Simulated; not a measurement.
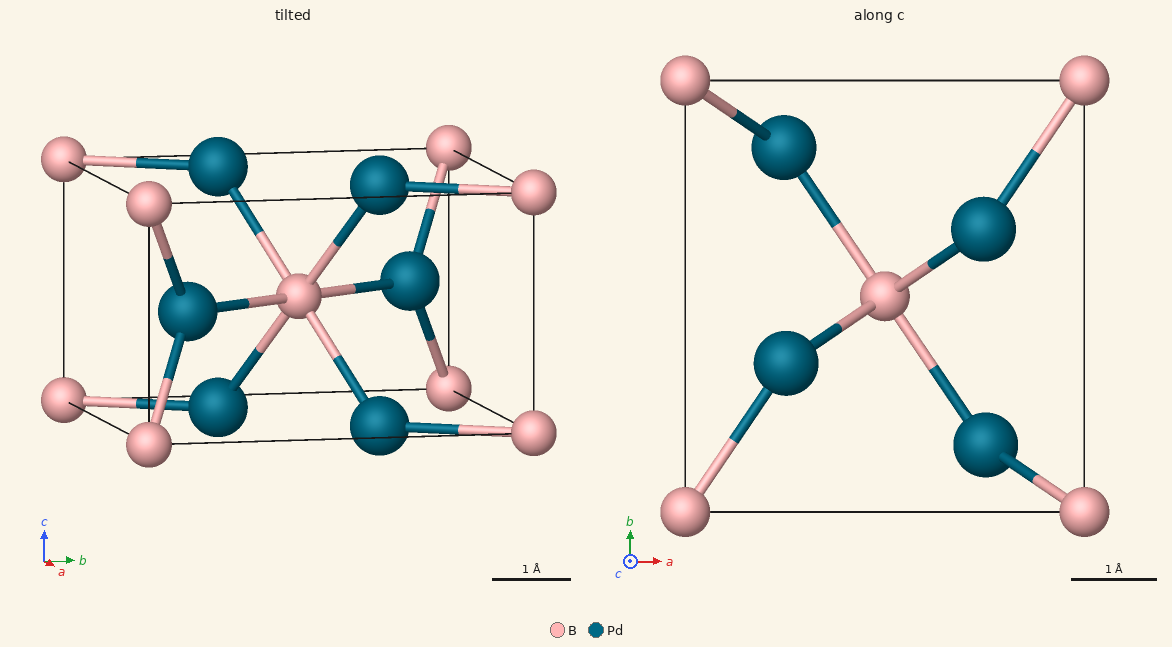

Shown here is a ball-and-stick view of the crystal, taken slightly off an axis and along the c axis. The parallelepiped is the conventional unit cell. Cell: a = 4.70 Å, b = 5.08 Å, c = 3.12 Å, α = 90.00°, β = 90.00°, γ = 90.00°.

The cell started as a structure as deposited in the Crystallography Open Database. Earlier steps of the study, as a rule a relaxation of our own, may have changed the cell and positions, so they can lie some per cent off the listed ones. It was run through an electronic-structure code as a DFT input.

### Characterise what is shown.

Its composition is BPd₂. It belongs to space group Pnnm (No. 58) and has a primitive orthorhombic lattice. It has 6 atoms to the cell (2 B, 4 Pd). Each B atom is coordinated by six Pd in an octahedral arrangement at about 2.1 Å. The coordination shell of Pd holds three B at about 2.1 Å. Not all metal-metal contacts are counted. The bonds build a three-dimensional framework.

Run with an electronic-structure code, DFT PBEsol, scalar-relativistic, plane waves, PAW and these settings: a plane-wave cutoff of 420 eV, k-point mesh 8×8×12, Gaussian smearing of 0.1 eV, no spin polarisation.

### What is the electronic character?

A metal: bands cross the Fermi level.

### Predict the Bader charges.

B +0.25 e; Pd -0.12 e.

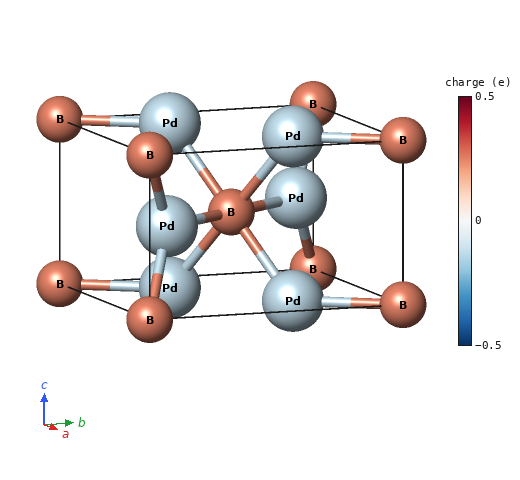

The atoms coloured by those charges. The run's cell of 6 atoms is drawn.

### Does the calculation find this structure at rest?

Yes. All forces vanish to within 0.01 eV/Å. The pressure is 0.0 GPa, close to zero.

Cost: a run of the PBEsol single point behind this (6 atoms in its input) took 2.5 min of wall time on one thread of Arm Neoverse V2, with a peak memory of 1.2 GiB. Command: `dft run input.yaml --threads 1 --pin off --max-ram 2560MiB --backend cpu --events-out ev --progress --plain --runs-dir out`. The host was shared with other jobs. The program was a development build.
